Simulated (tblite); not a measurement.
# GFN1-xTB run of SF2 (sulfur difluoride)

Aim: the vertical singlet–triplet gap of SF2 (sulfur difluoride) at GFN1-xTB, from 2 runs. 

The calculation is run with tblite 0.8.0.

11 further runs of the same task are left out: 11 set aside as unsound or not needed.

**The experiment to reproduce.**

From NIST CCCBDB, for the gas: dipole moment 1.05 D.

How close the calculation comes is told below.

### Step 1. Starting point

SF2 has 3 atoms, charge 0, and is taken as a singlet. As SMILES, `FSF`. Geometry: relaxed at PBE0-D4/def2-TZVP.

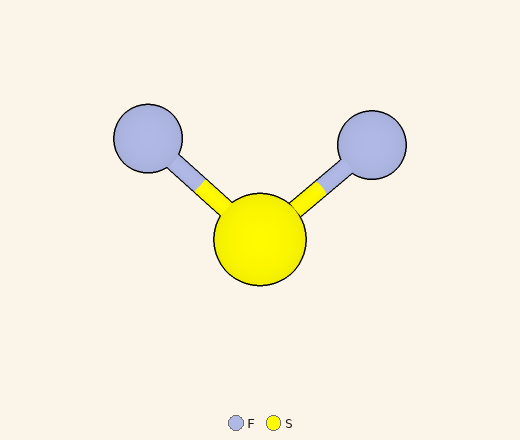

Viewed from a chosen angle; fluorine light blue, sulfur yellow.

### Step 2. Energy and forces at GFN1-xTB

script.py reads:

```python
import json
import numpy as np
from ase import Atom, Atoms
from tblite.ase import TBLite
from ase.units import Debye

system = Atoms([
    Atom("F", (0.440140, 1.116450, 0.365400)),
    Atom("S", (-0.601990, 0.126530, -0.315250)),
    Atom("F", (0.161840, -1.242970, -0.050150)),
])
start = system.get_positions()

system.calc = TBLite(
    method="GFN1-xTB",
    charge=0,
    accuracy=0.1,
    spin_polarization=1.0,
    verbosity=0,
)
print(f"Potential energy: {system.get_potential_energy():.6f} eV")
print(f"Dipole: {np.linalg.norm(system.get_dipole_moment()) / Debye:.4f} D")
for a, q in zip(system, system.get_charges()):
    print(f"{a.symbol}{a.index + 1} {q:+.4f}")
print("Forces (eV/angstrom):")
for a, F in zip(system, system.get_forces()):
    print(f"{a.symbol:<2} {F[0]:11.6f} {F[1]:11.6f} {F[2]:11.6f}")
json.dump(dict(energy=system.get_potential_energy(), forces=system.get_forces().tolist(), dipole=system.get_dipole_moment().tolist(), charges=system.get_charges().tolist(),
               symbols=system.get_chemical_symbols(), start=start.tolist(), final=system.positions.tolist()), open("results.json", "w"))
```

Run with:

```sh
$ python script.py
```

Output:

```text
Potential energy: -378.331315 eV
Dipole: 1.5514 D
F1 -0.1466
S2 +0.2932
F3 -0.1466
Forces (eV/angstrom):
F     0.526628    0.597601    0.354822
S    -0.890281    0.187234   -0.466212
F     0.363653   -0.784834    0.111390
```

It took 0.14 s on 1 thread of Arm Neoverse V2, shared host.

### Step 3. The triplet at the same level

script.py reads:

```python
import json
import numpy as np
from tblite.interface import Calculator

symbols = ["F", "S", "F"]
numbers = np.array([9, 16, 9])
positions = np.array([
    [0.440140, 1.116450, 0.365400],
    [-0.601990, 0.126530, -0.315250],
    [0.161840, -1.242970, -0.050150],
]) / 0.5291772  # angstrom to bohr

tb = Calculator("GFN1-xTB", numbers, positions, charge=0, uhf=2)
tb.set("verbosity", 0)
tb.set("accuracy", 0.1)
tb.add("spin-polarization", 1.0)
wfn = tb.singlepoint()

print(f"Energy: {wfn.get('energy') * 627.5095:.8f} kcal/mol")
eps = np.atleast_2d(wfn.get("orbital-energies")) * 27.211386
occ = np.atleast_2d(wfn.get("orbital-occupations"))
filled = occ.sum(axis=0) if eps.shape[0] == 1 else occ[0]
homo = np.nonzero(filled > 0.5)[0].max()
print("  MO   occupation   energy/eV")
for i in range(max(0, homo - 4), min(eps.shape[1], homo + 5)):
    print(f"{i + 1:4d} {filled[i]:10.4f} {eps[0, i]:12.4f}")
mu = wfn.get("dipole") * 2.541746
print(f"dipole: {np.linalg.norm(mu):.4f} D, components " + " ".join(f"{c:.4f}" for c in mu))
q = wfn.get("charges")
g = wfn.get("gradient")
print("atom     charge      dE/dx        dE/dy        dE/dz   (Eh/bohr)")
for i, s in enumerate(symbols):
    print(f"{s:<2}{i + 1:<3} {q[i]:9.4f} {g[i, 0]:12.7f} {g[i, 1]:12.7f} {g[i, 2]:12.7f}")
print(f"gradient norm {np.linalg.norm(g):.6f} Eh/bohr")
out = {k: np.asarray(wfn.get(k)).tolist() for k in ("energy", "gradient", "charges", "dipole", "orbital-energies", "orbital-occupations")}
out.update(symbols=symbols, positions=(positions * 0.529177210903).tolist())
json.dump(out, open("results.json", "w"))
```

Run with:

```sh
$ python script.py
```

Output:

```text
Energy: -8655.93372687 kcal/mol
  MO   occupation   energy/eV
   7     1.0000     -16.0696
   8     1.0000     -15.8223
   9     1.0000     -15.8051
  10     1.0000     -12.8925
  11     1.0000      -9.3770
  12     0.0000      -8.4714
  13     0.0000      -3.4971
  14     0.0000      -3.2986
  15     0.0000      -2.4924
dipole: 0.5802 D, components -0.5053 0.1062 -0.2646
atom     charge      dE/dx        dE/dy        dE/dz   (Eh/bohr)
F 1     -0.1565   -0.0479353    0.0009690   -0.0261190
S 2      0.3129    0.0937747   -0.0197102    0.0491082
F 3     -0.1565   -0.0458394    0.0187412   -0.0229891
gradient norm 0.132498 Eh/bohr
```

Run time: 0.12 s. Hardware: 1 thread of Arm Neoverse V2, shared host.

### Step 4. Summary of results

Level: GFN1-xTB.

| quantity | value |
| --- | --- |
| singlet: total energy | -13.90342 Eh |
| singlet: dipole moment | 1.55 D |
| singlet: largest force on an atom | 1.022 eV/Å |
| triplet: total energy | -13.79411 Eh |
| triplet: dipole moment | 0.58 D |
| triplet: HOMO energy (as the program lists it) | -9.38 eV |
| triplet: LUMO energy (as the program lists it) | -8.47 eV |
| triplet: largest force on an atom | 5.537 eV/Å |
| vertical energy of the triplet above the singlet | 2.975 eV |

In words: At this shape the triplet lies 2.97 eV (69 kcal/mol) above the singlet. The largest force (singlet) is 1.02 eV/Å: the shape isn't a stationary point for this species at this level. Experiment gives 1.05 D for the dipole moment (NIST CCCBDB), so the computed value is 0.50 D (48 %) too high. Mulliken charges (triplet) run from -0.16 on F1 to +0.31 on S2.
